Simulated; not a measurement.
# CH₅FOSi: one molecule under many settings, part 2 of 2

Gaussian basis; the settings change from run to run.

## (8) wB97X/STO-3G

Input file in.yaml:

```yaml
crystal:
  periodic: [false, false, false]
  atoms:
    - {symbol: O, position_ang: [-0.029669, 1.371592, -1.068609]}
    - {symbol: C, position_ang: [-0.394214, 0.764940, 0.164666]}
    - {symbol: Si, position_ang: [0.435768, -0.904114, 0.380050]}
    - {symbol: F, position_ang: [0.052510, -1.765959, -0.922605]}
    - {symbol: H, position_ang: [-0.274593, 0.777323, -1.783130]}
    - {symbol: H, position_ang: [-1.485683, 0.678577, 0.268078]}
    - {symbol: H, position_ang: [-0.065319, 1.443270, 0.958292]}
    - {symbol: H, position_ang: [-0.063025, -1.627581, 1.577863]}
    - {symbol: H, position_ang: [1.912824, -0.784346, 0.408294]}
basis:
  gaussian: {orbitals: STO-3G}
hamiltonian: {xc: {name: wB97X}}
output: {forces: true}
```

Launch:

```console
$ dft run in.yaml --threads 2 --pin off --events-out ev --progress --plain --max-ram 4352MiB
```

Standard output:

```text
Functional definition: wB97X
  name "wB97X"
  cite "Chai & Head-Gordon, J. Chem. Phys. 128, 084106 (2008) doi:10.1063/1.2834918"
  cite "Becke, J. Chem. Phys. 107, 8554 (1997) doi:10.1063/1.475007"
  parameter omega = 0.3/bohr
  parameter cx = 0.157706
  parameter cx1 = 0.726479
  parameter cx2 = 1.04760
  parameter cx3 = -5.70635
  parameter cx4 = 13.2794
  parameter css1 = -4.33879
  parameter css2 = 18.2308
  parameter css3 = -31.7430
  parameter css4 = 17.2901
  parameter cos1 = 2.37031
  parameter cos2 = -11.3995
  parameter cos3 = 6.58405
  parameter cos4 = -3.78132
  # The coefficients of nought are those of the uniform gas.
  exchange = spin_sum(e_x_unif_sr(omega)*poly(b97_u_x, 1 - cx, cx1, cx2, cx3, cx4)) + cx*exact_x_sr(omega)
      + exact_x_lr(omega)
  correlation = spin_sum(e_c_pw_same_spin*poly(b97_u_same, 1, css1, css2, css3, css4))
      + integral(e_c_pw_opposite_spin*poly(b97_u_opposite, 1, cos1, cos2, cos3, cos4))
381 factors; integrals over basis functions are off by at most 3.9e-5 eV
148 factors; integrals over basis functions are off by at most 1.6e-6 eV
mean field evaluation 1: about -13584.0256 eV, gradient 2.5e1 eV
mean field evaluation 2: about -13585.8832 eV, gradient 1.4e1 eV
mean field evaluation 4: about -13586.4587 eV, gradient 4.3e-1 eV
mean field evaluation 8: about -13586.4272 eV, gradient 4.4e-3 eV
mean field -13586.42716702 eV, -499.2919891770 hartree, gradient 2.2e-5 eV, S^2 0.000000; 0 other end points of the search recorded, 0 dependent functions left out
the calculation of the forces begins
reference -13586.42714959 eV, -499.2919885364 hartree; 21, 21 occupied and 8, 8 virtual orbitals, 381 factors
Total energy: -13586.42714959 eV, -499.2919885364 hartree
Atom 0 at    -0.029669     1.371592    -1.068609 Å, force     1.659068     3.906002     0.974260 eV/Å
Atom 1 at    -0.394214     0.764940     0.164666 Å, force    -0.238733    -0.922709     0.599321 eV/Å
Atom 2 at     0.435768    -0.904114     0.380050 Å, force     0.908421    -0.420644     1.788122 eV/Å
Atom 3 at     0.052510    -1.765959    -0.922605 Å, force    -0.366534    -0.827492    -1.240580 eV/Å
Atom 4 at    -0.274593     0.777323    -1.783130 Å, force    -1.141308    -2.577447    -1.997392 eV/Å
Atom 5 at    -1.485683     0.678577     0.268078 Å, force    -0.428941    -0.107532     0.138817 eV/Å
Atom 6 at    -0.065319     1.443270     0.958292 Å, force     0.103071     0.328243     0.191145 eV/Å
Atom 7 at    -0.063025    -1.627581     1.577863 Å, force     0.398246     0.563923    -0.629065 eV/Å
Atom 8 at     1.912824    -0.784346     0.408294 Å, force    -0.893289     0.057656     0.175371 eV/Å
Dipole moment:    -0.083311    -0.160064     0.133527 e Å
```

Run time: 1.9 s. Hardware: 2 threads of Arm Neoverse V1, shared host.

Largest force 4.354 eV/Å, dipole 1.08 D.

## (9) B2GP-PLYP/def2-TZVP

Set apart from the defaults: charge +1, multiplicity 2, atoms shaken by 0.03 Å, the search for lower states set to full.

Input file in.yaml:

```yaml
crystal:
  periodic: [false, false, false]
  atoms:
    - {symbol: O, position_ang: [-0.027564, 1.354452, -1.125032]}
    - {symbol: C, position_ang: [-0.426635, 0.700744, 0.168217]}
    - {symbol: Si, position_ang: [0.460730, -0.914092, 0.348881]}
    - {symbol: F, position_ang: [0.092887, -1.767827, -0.929227]}
    - {symbol: H, position_ang: [-0.318623, 0.817963, -1.770957]}
    - {symbol: H, position_ang: [-1.507049, 0.690322, 0.292285]}
    - {symbol: H, position_ang: [-0.074682, 1.431717, 0.974998]}
    - {symbol: H, position_ang: [-0.079243, -1.614451, 1.579127]}
    - {symbol: H, position_ang: [1.912333, -0.755375, 0.381004]}
basis:
  gaussian: {orbitals: def2-TZVP}
total_charge: 1
magnetization: {spin_polarized: true, initial_magnetization: 1}
hamiltonian: {xc: {name: B2GP-PLYP}}
scf: {lower_state_search: full}
```

The command is unchanged.

Standard output:

```text
Functional definition: B2GP-PLYP
  name "B2GP-PLYP"
  cite "Karton, Tarnopolsky, Lamère, Schatz & Martin, J. Phys. Chem. A 112, 12868 (2008) doi:10.1021/jp801805p"
  cite "Becke, Phys. Rev. A 38, 3098 (1988) doi:10.1103/PhysRevA.38.3098"
  cite "Lee, Yang & Parr, Phys. Rev. B 37, 785 (1988) doi:10.1103/PhysRevB.37.785"
  parameter a = 0.65
  parameter c = 0.36
  exchange = (1 - a)*b88_x + a*exact_x
  correlation = (1 - c)*lyp_c + c*(mp2_os + mp2_ss)
1080 factors; integrals over basis functions are off by at most 1.4e-3 eV
mean field evaluation 1: about -13722.7108 eV, gradient 5.5e1 eV
mean field evaluation 2: about -13722.7169 eV, gradient 5.5e1 eV
mean field evaluation 4: about -13733.6486 eV, gradient 1.3e1 eV
mean field evaluation 8: about -13735.5885 eV, gradient 1.8e0 eV
mean field evaluation 16: about -13735.6812 eV, gradient 8.6e-2 eV
mean field evaluation 32: about -13735.6818 eV, gradient 3.4e-6 eV
mean field evaluation 64: about -13735.5879 eV, gradient 2.2e0 eV
mean field evaluation 96: about -13734.0850 eV, gradient 2.4e0 eV
mean field evaluation 128: about -13735.6818 eV, gradient 1.2e-4 eV
mean field -13735.68183853 eV, -504.7769971866 hartree, gradient 3.4e-6 eV, S^2 0.761625; 7 other end points of the search recorded, 0 dependent functions left out
8 core orbitals not correlated: weight in the atoms' cores, before any rotation towards them, 1.000 or more for the frozen orbitals, at most 0.000 for the correlated occupied ones
reference -13735.68195040 eV, -504.7770012976 hartree; 13, 12 occupied and 139, 140 virtual orbitals, 1080 factors
second order -22.71757612 eV of doubles, -0.00000000 eV of singles
Total energy: -13743.86027780 eV, -505.0775492862 hartree
```

Run time: 23 s. Hardware: 2 threads of Arm Neoverse V1, shared host; peak memory 0.46 GiB.

⟨S²⟩ 0.762.

## (10) revPBE/6-31G

This run has multiplicity 3, D3(BJ) with three-body dispersion, the search for lower states set to off.

Input file in.yaml:

```yaml
crystal:
  periodic: [false, false, false]
  atoms:
    - {symbol: O, position_ang: [-0.029669, 1.371592, -1.068609]}
    - {symbol: C, position_ang: [-0.394214, 0.764940, 0.164666]}
    - {symbol: Si, position_ang: [0.435768, -0.904114, 0.380050]}
    - {symbol: F, position_ang: [0.052510, -1.765959, -0.922605]}
    - {symbol: H, position_ang: [-0.274593, 0.777323, -1.783130]}
    - {symbol: H, position_ang: [-1.485683, 0.678577, 0.268078]}
    - {symbol: H, position_ang: [-0.065319, 1.443270, 0.958292]}
    - {symbol: H, position_ang: [-0.063025, -1.627581, 1.577863]}
    - {symbol: H, position_ang: [1.912824, -0.784346, 0.408294]}
basis:
  gaussian: {orbitals: 6-31G}
magnetization: {spin_polarized: true, initial_magnetization: 2}
hamiltonian: {xc: {name: revPBE}, dispersion: d3bjatm}
scf: {lower_state_search: off}
output: {forces: true}
```

Same command.

Standard output:

```text
Functional definition: revPBE
  name "revPBE"
  cite "Zhang & Yang, Phys. Rev. Lett. 80, 890 (1998) doi:10.1103/PhysRevLett.80.890"
  cite "Perdew, Burke & Ernzerhof, Phys. Rev. Lett. 77, 3865 (1996) doi:10.1103/PhysRevLett.77.3865"
  parameter kappa = 1.245
  parameter beta = 0.06672455060314922
  exchange = pbe_x(kappa = kappa, mu = beta*pi^2/3)
  correlation = pbe_c(beta = beta)
these checks for a lower state are left out or cut short: stability, starts, cluster_reference, orbital_swaps, neighbouring_geometries, increment
578 factors; integrals over basis functions are off by at most 2.2e-4 eV
mean field evaluation 1: about -13743.9696 eV, gradient 3.2e1 eV
mean field evaluation 2: about -13734.1468 eV, gradient 6.2e1 eV
mean field evaluation 4: about -13747.7027 eV, gradient 8.4e0 eV
mean field evaluation 8: about -13748.0954 eV, gradient 6.1e-1 eV
mean field evaluation 16: about -13748.0985 eV, gradient 3.7e-4 eV
mean field -13748.09850297 eV, -505.2333011884 hartree, gradient 5.2e-6 eV, S^2 2.001425; 0 other end points of the search recorded, 0 dependent functions left out
the calculation of the forces begins
reference -13748.09855000 eV, -505.2333029165 hartree; 22, 20 occupied and 28, 30 virtual orbitals, 578 factors
Total energy: -13748.48216598 eV, -505.2474005437 hartree
Atom 0 at    -0.029669     1.371592    -1.068609 Å, force     1.485179     3.008060     1.080437 eV/Å
Atom 1 at    -0.394214     0.764940     0.164666 Å, force    -0.980248     2.043307     1.939127 eV/Å
Atom 2 at     0.435768    -0.904114     0.380050 Å, force     2.052595     0.471137     3.846507 eV/Å
Atom 3 at     0.052510    -1.765959    -0.922605 Å, force    -1.462593    -2.909449    -3.902921 eV/Å
Atom 4 at    -0.274593     0.777323    -1.783130 Å, force    -1.087783    -2.097802    -3.067685 eV/Å
Atom 5 at    -1.485683     0.678577     0.268078 Å, force    -0.287477    -0.956332    -0.047480 eV/Å
Atom 6 at    -0.065319     1.443270     0.958292 Å, force     0.451186     0.332095    -0.185312 eV/Å
Atom 7 at    -0.063025    -1.627581     1.577863 Å, force    -0.616471    -0.474384     0.182111 eV/Å
Atom 8 at     1.912824    -0.784346     0.408294 Å, force     0.445613     0.583367     0.155216 eV/Å
Dipole moment:    -0.297340     0.472633     0.232441 e Å
Checks for a lower state left out: stability, starts, cluster_reference, orbital_swaps, neighbouring_geometries, increment
```

Run time: 1.1 s. Hardware: 2 threads of Arm Neoverse V1, shared host.

Largest force 5.083 eV/Å, dipole 2.91 D, ⟨S²⟩ 2.001.

## (11) All runs side by side

| level | charge | multiplicity | geometry | functions | energy (eV) | time |
| --- | --- | --- | --- | --- | --- | --- |
| B3LYP5/def2-mTZVPP | 0 | 3 | relaxed | 119 | -13754.156 | 4.8 s |
| rPW86-PBE/def2-SVPD | 0 | 1 | relaxed | 130 | -13773.320 | 6 s |
| B2GP-PLYP/cc-pVTZ | 0 | 1 | scaled | 194 | -13754.261 | 6 s |
| B97M-V/aug-cc-pVTZ | 0 | 1 | relaxed, point charge | 303 | -13760.496 | 25 s |
| r2SCAN/def2-SVP | 0 | 1 | shaken | 85 | -13750.191 | 7.5 s |
| B97M-V/6-31G* | 0 | 1 | relaxed | 74 | -13756.679 | 11 s |
| wB97X/STO-3G | 0 | 1 | relaxed | 29 | -13586.427 | 1.9 s |
| B2GP-PLYP/def2-TZVP | 1 | 2 | shaken | 160 | -13743.860 | 23 s |
| revPBE/6-31G | 0 | 3 | relaxed | 50 | -13748.482 | 1.1 s |

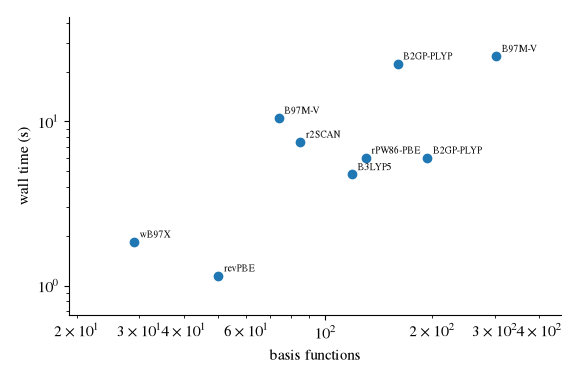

Wall time against the number of basis functions (shared host).

## (12) What came out

The summary covers parts 1 to 2.

| quantity | value |
| --- | --- |
| runs | 9 |
| quickest | revPBE/6-31G, 1.1 s |
| slowest | B97M-V/aug-cc-pVTZ, 25 s |
| spread of total energies, same state and geometry | 186.9 eV |
| dipole, same state and geometry | 1.08 to 1.28 D |

In words: Run time spans a factor of 22, from revPBE/6-31G to B97M-V/aug-cc-pVTZ. The jobs differ in tasks and options as well as level. Total energies at one charge and spin differ by 187 eV between levels, so only differences within one level mean anything. At the PBE0-D4/def2-TZVP geometry and in the same state, runs without warnings or point charges leave forces up to 4.35 eV/Å (wB97X/STO-3G). At that geometry and state the dipole changes by 18 % between the lowest and highest value.
